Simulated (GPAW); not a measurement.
# A GW run on CsBr (Fm-3m) in GPAW, with inputs changed

What do changed inputs do to GW on CsBr (Fm-3m)?

Calculated with GPAW 26.7.0; LDA and many-body steps on it, plane waves.

## Step 1: Starting point

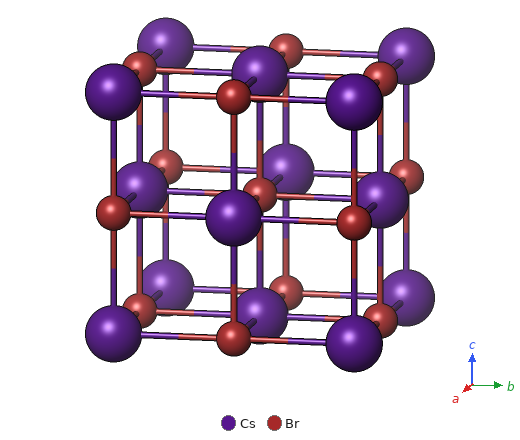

The starting structure, seen slightly off an axis (caesium purple, bromine red). This picture shows the conventional cell, with its axes. Some periodic images of atoms are drawn too.

Structure file:

```
Cs Br
1.0
     0.00000    3.66104    3.66104
     3.66104    0.00000    3.66104
     3.66104    3.66104    0.00000
Cs Br
1 1
Direct
  0.00000 0.00000 0.00000
  0.50000 0.50000 0.50000
```

The cell and positions are those that the Materials Project relaxed with its own functionals (PBE, PBE+U or r2SCAN), kept fixed. This is not the form that CsBr usually takes at ambient conditions. Spin-orbit coupling is left out unless a step names it.

## Step 2: Base

This step: GPAW 26.7.0; G0W0 on LDA, plane waves, PAW.

Now the one-shot GW correction: screening in the RPA, then the self-energy of the levels asked for.

run.py

```python
import json
import numpy as np
from gpaw.mpi import world
from gpaw.response.g0w0 import G0W0

gw = G0W0('full.gpw',
    filename='gw',
    kpts=[0],
    bands=(6, 10),
    ecut=39,
    nbands=54,
    integrate_gamma='WS',
    ppa=True)
gw.calculate()
res = {mode: {k: v for k, v in r.items() if k != 'sigma_eskwn'}
       for mode, r in gw.all_results.items()}

if world.rank == 0:
    with open('result.json', 'w') as f:
        json.dump(res, f, default=lambda x: x.tolist())
```

Started as:

```
$ mpirun -n 4 gpaw python run.py
```

Numbers of over 12 decimals in the logs are rounded to 6 here.

Log:

```text
Using integrator: PointIntegrator
FrequencyGridDescriptor(from 0.000+0.000j to 0.000+27.211j eV, 2 points)
Nonperiodic BCs:  [False False False]
Using integrator: PointIntegrator
FrequencyGridDescriptor(from 0.000+0.000j to 0.000+27.211j eV, 2 points)
Nonperiodic BCs:  [False False False]
  ___  _ _ _
 |   || | | |
 | | || | | |
 |__ ||_____|
 |___|

BZ k-points: Symmetries present (total): 48

  [... matrices ...]
64 k-points: 4 x 4 x 4 Monkhorst-Pack grid + [1/8,1/8,1/8]
8 k-points in the irreducible part of the Brillouin zone
       k-points in crystal coordinates                weights
   0:     0.00000000    0.00000000    0.00000000          1/64
   1:     0.25000000    0.25000000    0.00000000          6/64
   2:     0.25000000    0.25000000    0.25000000          8/64
   3:     0.50000000    0.25000000   -0.25000000          6/64
   4:     0.50000000    0.25000000    0.25000000         12/64
   5:     0.50000000    0.50000000    0.00000000          3/64
   6:     0.50000000    0.50000000    0.25000000         24/64
   7:     0.50000000    0.50000000    0.50000000          4/64

Distributing spins, k-points and bands (1 x 1 x 4) over 4 processes
Number of blocks: 1

Quasi particle states:
k-points (IBZ indices): [0]
Band range: (6, 10)
  [... matrices ...]
Computational parameters:
Plane wave cut-off: 39 eV
Number of bands: 54
Coulomb cutoff: None
Broadening: 0.1 eV

fxc modes: GW
Kernel: RPA
Using Godby-Needs plasmon-pole approximation:
  Fitting energy: i*E0, E0 = 1.000 Hartree
Summing all q:

Calculating screened Coulomb potential
No Coulomb truncation
FrequencyGridDescriptor(from 0.000+0.000j to 0.000+27.211j eV, 2 points)
Removing empty qpoint cache files...

Calculating chi0 body with:
    Ground state adapter containing:
    Number of spins: 1
    Number of kpoints: 64
    Number of irreducible kpoints: 8
    Number of completely occupied states: 8
    Number of partially occupied states: 8
    Occupied states memory: 2.402710 M / cpu

    Linear response parametrization:
    q_c: [0.0, 0.0, 0.0]
    Number of frequency points: 2
    Planewave cutoff: 39.0
    Number of bands: 54
    Number of planewaves: 59
    Broadening (eta): 1e-06
    comm.size: 4
    kncomm.size: 4
    blockcomm.size: 1

    Memory estimate of potentially large arrays:
        chi0_wGG: 0.106232 M / cpu
Integrating chi0 body.

Symmetries of q_c:
    Direct symmetries (Uq -> q): 48
    Indirect symmetries (TUq -> q): 0
In total 48 allowed symmetries.

  [... matrices ...]
8 groups of equivalent kpoints. 87.5% reduction.

Integral kind: response function
Integrating chi0 head and wings.

Symmetries of q_c:
    Direct symmetries (Uq -> q): 48
    Indirect symmetries (TUq -> q): 0
In total 48 allowed symmetries.

  [... matrices ...]
8 groups of equivalent kpoints. 87.5% reduction.

Integral kind: response function wings

Calculating chi0 body with:
    Ground state adapter containing:
    Number of spins: 1
    Number of kpoints: 64
    Number of irreducible kpoints: 8
    Number of completely occupied states: 8
    Number of partially occupied states: 8
    Occupied states memory: 2.402710 M / cpu

    Linear response parametrization:
[... the further q-points ...]

Results:
f:      Occupation numbers
eps:     KS-eigenvalues [eV]
vxc:     KS vxc [eV]
exx:     Exact exchange [eV]
sigma:   Self-energies [eV]
dsigma:  Self-energy derivatives
Z:       Renormalization factors
qp:      QP-energies [eV]

k-point 0 (0): (0.000, 0.000, 0.000)                GW
band       f     eps     vxc     exx   sigma  dsigma       Z      qp
                                                                   GW
   6   1.000   0.159 -15.461 -19.091   2.274  -0.227   0.815  -0.945
   7   1.000   0.159 -15.461 -19.091   2.274  -0.227   0.815  -0.945
   8   0.000   4.099  -7.834  -3.899  -2.626  -0.146   0.873   5.242
   9   0.000   6.425  -8.110  -3.720  -2.678  -0.152   0.868   7.911
```

It took 14 s on 4 MPI ranks of Arm Neoverse V2, shared host; peak memory 1.1 GiB; 55 s of CPU time.

Numbers from this step:

| Item | Value |
| --- | --- |
| G0W0 gap on the points computed | 6.188 eV |
| least direct G0W0 gap on the computed points | 6.188 eV |
| Z at the valence top | 0.8149 |
| Z at the conduction bottom | 0.8729 |
| starting gap on the mesh | 3.940 eV |
| k of the valence top | 0, 0, 0 |
| k of the conduction bottom | 0, 0, 0 |

The gap on the mesh goes from 3.94 eV to 6.19 eV, a correction of +2.25 eV.

## Step 3: Fewer bands

run.py: that of step 2 with these lines changed.

```diff
@@ -9,4 +9,4 @@
     bands=(6, 10),
-    ecut=39,
-    nbands=54,
+    ecut=52,
+    nbands=28,
     integrate_gamma='WS',
```

Started as:

```
$ mpirun -n 4 gpaw python run.py
```

Log:

```text
Using integrator: PointIntegrator
FrequencyGridDescriptor(from 0.000+0.000j to 0.000+27.211j eV, 2 points)
Nonperiodic BCs:  [False False False]
Using integrator: PointIntegrator
FrequencyGridDescriptor(from 0.000+0.000j to 0.000+27.211j eV, 2 points)
Nonperiodic BCs:  [False False False]
  ___  _ _ _
 |   || | | |
 | | || | | |
 |__ ||_____|
 |___|

BZ k-points: Symmetries present (total): 48

  [... matrices ...]
64 k-points: 4 x 4 x 4 Monkhorst-Pack grid + [1/8,1/8,1/8]
8 k-points in the irreducible part of the Brillouin zone
       k-points in crystal coordinates                weights
   0:     0.00000000    0.00000000    0.00000000          1/64
   1:     0.25000000    0.25000000    0.00000000          6/64
   2:     0.25000000    0.25000000    0.25000000          8/64
[...]
6:     0.50000000    0.50000000    0.25000000         24/64
   7:     0.50000000    0.50000000    0.50000000          4/64

Distributing spins, k-points and bands (1 x 1 x 4) over 4 processes
Number of blocks: 1

Quasi particle states:
k-points (IBZ indices): [0]
Band range: (6, 10)
  [... matrices ...]
Computational parameters:
Plane wave cut-off: 52 eV
Number of bands: 28
Coulomb cutoff: None
Broadening: 0.1 eV

fxc modes: GW
Kernel: RPA
Using Godby-Needs plasmon-pole approximation:
  Fitting energy: i*E0, E0 = 1.000 Hartree
Summing all q:

Calculating screened Coulomb potential
No Coulomb truncation
FrequencyGridDescriptor(from 0.000+0.000j to 0.000+27.211j eV, 2 points)
Removing empty qpoint cache files...

Calculating chi0 body with:
    Ground state adapter containing:
    Number of spins: 1
    Number of kpoints: 64
    Number of irreducible kpoints: 8
    Number of completely occupied states: 8
    Number of partially occupied states: 8
    Occupied states memory: 2.402710 M / cpu

    Linear response parametrization:
    q_c: [0.0, 0.0, 0.0]
    Number of frequency points: 2
    Planewave cutoff: 52.0
    Number of bands: 28
    Number of planewaves: 65
    Broadening (eta): 1e-06
    comm.size: 4
    kncomm.size: 4
    blockcomm.size: 1

    Memory estimate of potentially large arrays:
        chi0_wGG: 0.128937 M / cpu
Integrating chi0 body.

Symmetries of q_c:
    Direct symmetries (Uq -> q): 48
    Indirect symmetries (TUq -> q): 0
In total 48 allowed symmetries.

  [... matrices ...]
8 groups of equivalent kpoints. 87.5% reduction.

Integral kind: response function
Integrating chi0 head and wings.

Symmetries of q_c:
    Direct symmetries (Uq -> q): 48
    Indirect symmetries (TUq -> q): 0
In total 48 allowed symmetries.

  [... matrices ...]
8 groups of equivalent kpoints. 87.5% reduction.

Integral kind: response function wings

Calculating chi0 body with:
    Ground state adapter containing:
    Number of spins: 1
    Number of kpoints: 64
    Number of irreducible kpoints: 8
    Number of completely occupied states: 8
    Number of partially occupied states: 8
    Occupied states memory: 2.402710 M / cpu

    Linear response parametrization:
[... the further q-points ...]

Results:
f:      Occupation numbers
eps:     KS-eigenvalues [eV]
vxc:     KS vxc [eV]
exx:     Exact exchange [eV]
sigma:   Self-energies [eV]
dsigma:  Self-energy derivatives
Z:       Renormalization factors
qp:      QP-energies [eV]

k-point 0 (0): (0.000, 0.000, 0.000)                GW
band       f     eps     vxc     exx   sigma  dsigma       Z      qp
                                                                   GW
   6   1.000   0.159 -15.461 -19.091   2.591  -0.217   0.822  -0.694
   7   1.000   0.159 -15.461 -19.091   2.590  -0.217   0.822  -0.695
   8   0.000   4.099  -7.834  -3.899  -2.296  -0.141   0.877   5.536
   9   0.000   6.425  -8.110  -3.720  -2.210  -0.142   0.876   8.334
```

Elapsed: 9.2 s, on 4 MPI ranks; peak memory 1 GiB.

Numbers from this step:

- G0W0 gap on the points computed: 6.230 eV
- least direct G0W0 gap on the computed points: 6.230 eV
- Z at the valence top: 0.8220
- Z at the conduction bottom: 0.8765
- starting gap on the mesh: 3.940 eV
- k of the valence top: 0, 0, 0
- k of the conduction bottom: 0, 0, 0

## Step 4: More bands than the file holds

run.py: that of step 3 with these lines changed.

```diff
@@ -10,3 +10,3 @@
     ecut=52,
-    nbands=28,
+    nbands=1020,
     integrate_gamma='WS',
```

Started as:

```
$ mpirun -n 4 gpaw python run.py
```

Log:

```text
Using integrator: PointIntegrator
FrequencyGridDescriptor(from 0.000+0.000j to 0.000+27.211j eV, 2 points)
Nonperiodic BCs:  [False False False]
Using integrator: PointIntegrator
FrequencyGridDescriptor(from 0.000+0.000j to 0.000+27.211j eV, 2 points)
Nonperiodic BCs:  [False False False]
  ___  _ _ _
 |   || | | |
 | | || | | |
 |__ ||_____|
 |___|

BZ k-points: Symmetries present (total): 48

  [... matrices ...]
64 k-points: 4 x 4 x 4 Monkhorst-Pack grid + [1/8,1/8,1/8]
8 k-points in the irreducible part of the Brillouin zone
       k-points in crystal coordinates                weights
   0:     0.00000000    0.00000000    0.00000000          1/64
   1:     0.25000000    0.25000000    0.00000000          6/64
   2:     0.25000000    0.25000000    0.25000000          8/64
[...]
6:     0.50000000    0.50000000    0.25000000         24/64
   7:     0.50000000    0.50000000    0.50000000          4/64

Distributing spins, k-points and bands (1 x 1 x 4) over 4 processes
Number of blocks: 1

Quasi particle states:
k-points (IBZ indices): [0]
Band range: (6, 10)
  [... matrices ...]
Computational parameters:
Plane wave cut-off: 52 eV
Number of bands: 1020
Coulomb cutoff: None
Broadening: 0.1 eV

fxc modes: GW
Kernel: RPA
Using Godby-Needs plasmon-pole approximation:
  Fitting energy: i*E0, E0 = 1.000 Hartree
Summing all q:

Calculating screened Coulomb potential
No Coulomb truncation
FrequencyGridDescriptor(from 0.000+0.000j to 0.000+27.211j eV, 2 points)
Removing empty qpoint cache files...

Calculating chi0 body with:
    Ground state adapter containing:
    Number of spins: 1
    Number of kpoints: 64
    Number of irreducible kpoints: 8
    Number of completely occupied states: 8
    Number of partially occupied states: 8
    Occupied states memory: 2.402710 M / cpu

    Linear response parametrization:
    q_c: [0.0, 0.0, 0.0]
    Number of frequency points: 2
    Planewave cutoff: 52.0
    Number of bands: 1020
    Number of planewaves: 65
    Broadening (eta): 1e-06
    comm.size: 4
    kncomm.size: 4
    blockcomm.size: 1

    Memory estimate of potentially large arrays:
        chi0_wGG: 0.128937 M / cpu
Integrating chi0 body.

Symmetries of q_c:
    Direct symmetries (Uq -> q): 48
    Indirect symmetries (TUq -> q): 0
In total 48 allowed symmetries.

  [... matrices ...]
8 groups of equivalent kpoints. 87.5% reduction.

Integral kind: response function

--- the script ended with ---
AssertionError: Increase GS-nbands or decrease chi0-nbands!
```

Wall time 12 s (4 MPI ranks); peak memory 0.95 GiB.

The run stopped with an error after 12 s.

The program's words: AssertionError: Increase GS-nbands or decrease chi0-nbands!

The fault put into this input: more bands than the file holds.

## Step 5: The runs together

Times are wall times on 4 MPI ranks of Arm Neoverse V2, shared host, good to a factor of about two.

| run | mesh | bands | screening cutoff (eV) | DFT gap (eV) | gap on the mesh (eV) | direct (eV) | time |
| --- | --- | --- | --- | --- | --- | --- | --- |
| base | 4×4×4 | 54 | 39 | 3.940 | 6.188 | 6.188 | 14 s |
| fewer bands | 4×4×4 | 28 | 52 | 3.940 | 6.230 | 6.230 | 9.2 s |

## Step 6: Results

```json
{
 "base": "6.188 eV",
 "fewer bands": "6.230 eV",
 "known limits": "not at the basis limit; no spin-orbit coupling"
}
```

Fewer bands: +0.043 eV against base (keys changed: ecut_chi and nbands; the shift is their joint effect). Bands and cutoff are finite, so the gap is not at the basis limit. The miss can reach some tenths of an eV and take either sign; the mesh is an error of its own. These stock PAW sets were not made for GW; the filled d or f shell of Br lies in the frozen core, which bears on start and correction. In the G0W0 runs levels were corrected at 1 k point alone, so a gap called «on the mesh» is the least over those, and an edge elsewhere would be missed. The many-body steps are scalar-relativistic: spin-orbit coupling is not in them.

[Paths, hosts, dates, memory and timing lines, banners, echoed tables and standing remarks are left out of the program output.]

[Logs are printed without paths, hosts, clocks, repeated set-up lines and the standing remarks that a program may print on its own settings, such as how far it seeks lower states.]

[Runs of the session that timed out or met a known fault of the program may be left out.]

[Hosts, paths, dates, database ids (printed as entryN), source tags and the programs' standing remarks are cut or masked in the printed files.]
